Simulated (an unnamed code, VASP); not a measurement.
# CuSiO3 in two plane-wave programs

Aim: how closely do two programs agree when they are given the same cell, functional and k mesh?

Main program and level: unnamed code; plane waves, with VASP 6.6.1 beside it; single point at PBE, DFT+U.

### 1. Set-up

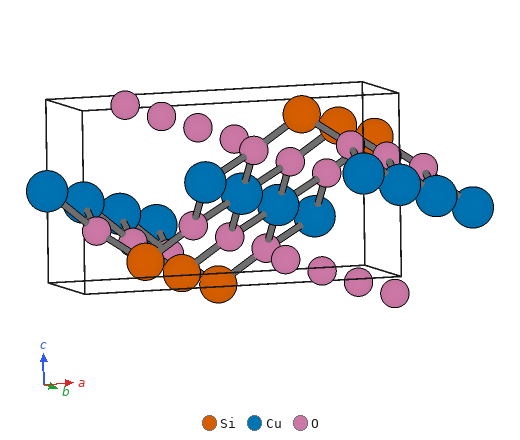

The starting structure, seen slightly off an axis (silicon orange, copper blue, oxygen pink). 1×3×1 cells are drawn. Bonds to atoms that aren't drawn are left out. Some periodic images of atoms are drawn too.

### 2. VASP: single point, PBE, DFT+U

With cell and atoms fixed, the geometry can't cause a difference; cores, projectors, grids and the points listed under the comparison can.

Lines of VASP's logs that name or quote its potential files are left out.

INCAR reads:

```
SYSTEM = CuSiO3
PREC = Normal
ENCUT = 480
EDIFF = 1E-06
NELM = 150
ISMEAR = -1
SIGMA = 0.02
LREAL = .FALSE.
ALGO = Normal
GGA = PE
NBANDS = 43
ISPIN = 2
MAGMOM = 0 0 1 1 0 0 0 0 0 0
LDAU = .TRUE.
LDAUTYPE = 2
LDAUL = -1 2 -1
LDAUU = 0 6 0
LDAUJ = 0 0 0
LDAUPRINT = 1
LASPH = .TRUE.
LMAXMIX = 4
LORBIT = 11
LWAVE = .FALSE.
LCHARG = .TRUE.
KPAR = 4
AMIX = 0.2
BMIX = 1E-04
AMIX_MAG = 0.8
BMIX_MAG = 1E-04
```

POSCAR reads:

```
CuSiO3
1.0
    8.9581390000      0.0000000000      0.0000000000
    0.0000000000      2.8602530000      0.0000000000
    0.0000000000      0.0000000000      4.9182360000
Si Cu O
2 2 6
Direct
    0.7500000000      0.5000000000      0.8778590000
    0.2500000000      0.5000000000      0.1221410000
    0.5000000000      0.0000000000      0.5000000000
    0.0000000000      0.0000000000      0.5000000000
    0.5972540000      0.5000000000      0.6956570000
    0.4027460000      0.5000000000      0.3043430000
    0.9027460000      0.5000000000      0.6956570000
    0.0972540000      0.5000000000      0.3043430000
    0.2500000000      0.0000000000      0.9452320000
    0.7500000000      0.0000000000      0.0547680000
```

KPOINTS reads:

```
Automatic mesh
0
Gamma
4 10 6
0 0 0
```

Potentials, in the order of the species: Si, Cu and O (PBE family, release 64).

Run with:

```
> mpirun -np 4 vasp_std
```

Numbers of over 12 decimals in the logs are rounded to 6 here.

The log of the run:

```text
[banner, memory and clock lines left out]
running    4 mpi-ranks, on    1 nodes
 distrk:  each k-point on    1 cores,    4 groups
 distr:  one band on    1 cores,    1 groups

 POSCAR found type information on POSCAR SiCuO
 POSCAR found :  3 types and      10 ions
 LDA part: xc-table for (Slater+PW92), standard interpolation
 POSCAR, INCAR and KPOINTS ok, starting setup
 FFT: planning ... GRIDC
 FFT: planning ... GRID_SOFT
 FFT: planning ... GRID
 WAVECAR not read
 entering main loop
       N       E                     dE             d eps       ncg     rms          rms(c)
DAV:   1     0.788869698564E+03    0.78887E+03   -0.29214E+04 12400   0.173E+03
DAV:   2     0.625864494286E+02   -0.72628E+03   -0.66310E+03 13703   0.455E+02
DAV:   3    -0.645788317599E+02   -0.12717E+03   -0.12267E+03 14000   0.211E+02
DAV:   4    -0.726883757548E+02   -0.81095E+01   -0.79982E+01 17640   0.560E+01
DAV:   5    -0.729503615200E+02   -0.26199E+00   -0.26135E+00 16904   0.925E+00    0.248E+01
DAV:   6    -0.650250405362E+02    0.79253E+01   -0.18449E+01 19114   0.640E+01    0.140E+01
DAV:   7    -0.635030570909E+02    0.15220E+01   -0.12870E+01 20781   0.660E+01    0.706E+00
DAV:   8    -0.636422140403E+02   -0.13916E+00   -0.27347E+00 18921   0.394E+01    0.446E+00
DAV:   9    -0.637354119116E+02   -0.93198E-01   -0.23443E-01 19936   0.943E+00    0.227E+00
DAV:  10    -0.637519909629E+02   -0.16579E-01   -0.19710E-01 19312   0.172E+01    0.798E-01
DAV:  11    -0.637579526673E+02   -0.59617E-02   -0.75256E-02 18350   0.298E+00    0.405E-01
DAV:  12    -0.637587651668E+02   -0.81250E-03   -0.85948E-03 21536   0.174E+00    0.253E-01
DAV:  13    -0.637590405650E+02   -0.27540E-03   -0.37737E-03 20552   0.808E-01    0.118E-01
DAV:  14    -0.637591760009E+02   -0.13544E-03   -0.40307E-04 19624   0.377E-01    0.542E-02
DAV:  15    -0.637591975796E+02   -0.21579E-04   -0.13938E-04 19216   0.122E-01    0.230E-02
DAV:  16    -0.637591889271E+02    0.86524E-05   -0.59576E-05 19032   0.734E-02    0.120E-02
DAV:  17    -0.637591931827E+02   -0.42556E-05   -0.12332E-05 18032   0.332E-02    0.453E-03
DAV:  18    -0.637591935711E+02   -0.38838E-06   -0.26703E-07  7551   0.119E-02
   1 F= -.63759194E+02 E0= -.63759194E+02  d E =-.440723E-12  mag=     2.0000
```

From OUTCAR (step 2):

```text
ion  position               nearest neighbor table
   1  0.750  0.500  0.878-   5 1.64   7 1.64  10 1.67  10 1.67
   2  0.250  0.500  0.122-   6 1.64   8 1.64   9 1.67   9 1.67
   3  0.500  0.000  0.500-   5 1.93   6 1.93   5 1.93   6 1.93
   4  0.000  0.000  0.500-   7 1.93   8 1.93   7 1.93   8 1.93
   5  0.597  0.500  0.696-   1 1.64   3 1.93   3 1.93
   6  0.403  0.500  0.304-   2 1.64   3 1.93   3 1.93
   7  0.903  0.500  0.696-   1 1.64   4 1.93   4 1.93
   8  0.097  0.500  0.304-   2 1.64   4 1.93   4 1.93
   9  0.250  0.000  0.945-   2 1.67   2 1.67
  10  0.750  0.000  0.055-   1 1.67   1 1.67

  LATTYP: Found a simple orthorhombic cell.
 ALAT       =     2.8602530000
 B/A-ratio  =     1.7195108265
 C/A-ratio  =     3.1319393774

 Subroutine GETGRP returns: Found  8 space group operations
 (whereof  4 operations were pure point group operations)

The static configuration has the point symmetry C_2h.
 The point group associated with its full space group is D_2h.

 Found     72 irreducible k-points:

   k-points           NKPTS =     72   k-points in BZ     NKDIM =     72   number of bands    NBANDS=     43

   dimension x,y,z NGX =    48 NGY =   16 NGZ =   28
   dimension x,y,z NGXF=    96 NGYF=   32 NGZF=   56

   ENCUT  =  480.0 eV  35.28 Ry    5.94 a.u.  16.00  5.11  8.79*2*pi/ulx,y,z

   NELECT =      66.0000    total number of electrons

 k-points in reciprocal lattice and weights: Automatic mesh
   0.00000000  0.00000000  0.00000000       0.004
   0.25000000  0.00000000  0.00000000       0.008
   0.50000000  0.00000000  0.00000000       0.004
   0.00000000  0.10000000  0.00000000       0.008
   0.25000000  0.10000000  0.00000000       0.017
   0.50000000  0.10000000  0.00000000       0.008
   0.00000000  0.20000000  0.00000000       0.008
   0.25000000  0.20000000  0.00000000       0.017
   0.50000000  0.20000000  0.00000000       0.008
[...]
o =  0.9821  v =  0.0000  0.0000 -0.5616  0.4699 -0.6810  0.0000  0.0000  0.0000  0.0000  0.0000      0.0000  0.0000  0.0000  0.0000  0.0000  0.0000  0.0000  0.0000  0.0000  0.0000
  o =  1.0380  v = -0.6822  0.7312  0.0000  0.0000  0.0000  0.0000  0.0000  0.0000  0.0000  0.0000      0.0000  0.0000  0.0000  0.0000  0.0000  0.0000  0.0000  0.0000  0.0000  0.0000

 average (electrostatic) potential at core
       1 -86.3846       2 -86.3846       3 -67.9180       4 -67.9180       5 -71.8261
       6 -71.8261       7 -71.8261       8 -71.8261       9 -72.4876      10 -72.4876

 E-fermi :   2.8062

 spin component 1
 k-point     1 :       0.0000    0.0000    0.0000
  band No.  band energies     occupation
    ...
     30       0.6101      1.00000
     31       0.6138      1.00000
     32       1.6052      1.00000
     33       2.0937      1.00000
     34       2.3265      1.00000
     35       5.8900      0.00000
     36       7.5862      0.00000
     37       8.9730      0.00000
     38       9.2288      0.00000
     39       9.3283      0.00000
    ...

 k-point     2 :       0.2500    0.0000    0.0000
  band No.  band energies     occupation
    ...
     30       0.5911      1.00000
     31       0.8365      1.00000
     32       1.4937      1.00000
     33       2.1302      1.00000
     34       2.2945      1.00000
     35       6.1195      0.00000
     36       7.3290      0.00000
     37       8.7120      0.00000
     38       9.1067      0.00000
     39       9.9209      0.00000
    ...

 k-point     3 :       0.5000    0.0000    0.0000
  band No.  band energies     occupation
    ...
     30       0.5407      1.00000
     31       1.2028      1.00000
     32       1.2028      1.00000
     33       2.2147      1.00000
     34       2.2147      1.00000
     35       6.6952      0.00000
     36       6.6952      0.00000
     37       8.8410      0.00000
     38       8.8410      0.00000
     39      10.4598      0.00000
    ...

 k-point     4 :       0.0000    0.1000    0.0000
  band No.  band energies     occupation
    ...
     30       0.5817      1.00000
     31       0.6944      1.00000
     32       1.5927      1.00000
     33       1.8464      1.00000
     34       2.1419      1.00000
     35       6.3268      0.00000
     36       7.9360      0.00000
     37       9.0845      0.00000
     38       9.5574      0.00000
     39       9.6117      0.00000
    ...

 k-point     5 :       0.2500    0.1000    0.0000
  band No.  band energies     occupation
    ...
     30       0.5587      1.00000
     31       0.8782      1.00000
     32       1.4697      1.00000
     33       1.9029      1.00000
     34       2.0998      1.00000
     35       6.5358      0.00000
     36       7.6732      0.00000
     37       8.9547      0.00000
     38       9.4678      0.00000
     39      10.0054      0.00000
    ...

 k-point     6 :       0.5000    0.1000    0.0000
  band No.  band energies     occupation
    ...
     30       0.4967      1.00000
     31       1.1958      1.00000
     32       1.1958      1.00000
     33       2.0037      1.00000
     34       2.0037      1.00000
     35       7.0678      0.00000
     36       7.0678      0.00000
     37       9.1546      0.00000
     38       9.1546      0.00000
     39      10.4694      0.00000
    ...

  Total       -0.8415751     -1.1814064     -0.5091506      0.0000000      0.0000000     -0.0000000
  in kB      -10.6997057    -15.0202894     -6.4732924      0.0000000      0.0000000     -0.0000000
  external PRESSURE =     -10.7310959 kB  Pullay stress =       0.0000000 kB

  energy-cutoff  :      480.00
  volume of cell :      126.02
      direct lattice vectors                 reciprocal lattice vectors
     8.958139000  0.000000000  0.000000000     0.111630329  0.000000000  0.000000000
     0.000000000  2.860253000  0.000000000     0.000000000  0.349619422  0.000000000
     0.000000000  0.000000000  4.918236000     0.000000000  0.000000000  0.203324932

 POSITION                                       TOTAL-FORCE (eV/Angst)
 -----------------------------------------------------------------------------------
      6.71860      1.43013      4.31752        -0.000000      0.000000     -0.137395
      2.23953      1.43013      0.60072        -0.000000     -0.000000      0.137395
      4.47907      0.00000      2.45912        -0.000000      0.000000      0.000000
      0.00000      0.00000      2.45912        -0.000000      0.000000      0.000000
      5.35028      1.43013      3.42141        -0.032055     -0.000000     -0.154700
      3.60785      1.43013      1.49683         0.032055      0.000000      0.154700
      8.08692      1.43013      3.42141         0.032055     -0.000000     -0.154700
      0.87121      1.43013      1.49683        -0.032055      0.000000      0.154700
      2.23953      0.00000      4.64887        -0.000000      0.000000     -0.139443
      6.71860      0.00000      0.26936         0.000000      0.000000      0.139443
 -----------------------------------------------------------------------------------
    total drift:                                0.000000     -0.000000     -0.000000

  FREE ENERGIE OF THE ION-ELECTRON SYSTEM (eV)
  ---------------------------------------------------
  free  energy   TOTEN  =       -63.7591935711 eV

  energy  without entropy=      -63.7591935711  energy(sigma->0) =      -63.75919357

 total charge
# of ion       s       p       d       tot
------------------------------------------
    1        0.652   0.959   0.000   1.611
    2        0.652   0.959   0.000   1.611
    3        0.358   0.390   9.123   9.870
    4        0.358   0.390   9.123   9.870
    5        1.553   3.581   0.000   5.134
    6        1.553   3.581   0.000   5.134
    7        1.553   3.581   0.000   5.134
    8        1.553   3.581   0.000   5.134
    9        1.557   3.614   0.000   5.171
   10        1.557   3.614   0.000   5.171
--------------------------------------------------
tot         11.344  24.248  18.245  53.837

 magnetization (x)
# of ion       s       p       d       tot
------------------------------------------
    1        0.002   0.007   0.000   0.009
    2        0.002   0.007   0.000   0.009
    3       -0.003  -0.001   0.753   0.750
    4       -0.003  -0.001   0.753   0.750
    5        0.011   0.089   0.000   0.100
    6        0.011   0.089   0.000   0.100
    7        0.011   0.089   0.000   0.100
    8        0.011   0.089   0.000   0.100
    9        0.000   0.013   0.000   0.014
   10        0.000   0.013   0.000   0.014
--------------------------------------------------
tot          0.042   0.394   1.507   1.943

[... 6 further parts left out ...]
```

The run ends at a pressure of -1.07 GPa, with forces up to 0.16 eV/Å.

(Part 1 of 2 ends here.)

[Lines on the potential files, build, host, timing and source positions are cut from VASP's logs without a mark.]

[Logs are printed without paths, hosts, clocks, repeated set-up lines and the standing remarks that a program may print on its own settings, such as how far it seeks lower states.]

[Hosts, paths, dates, database ids (printed as entryN), source tags and the programs' standing remarks are cut or masked in the printed files.]
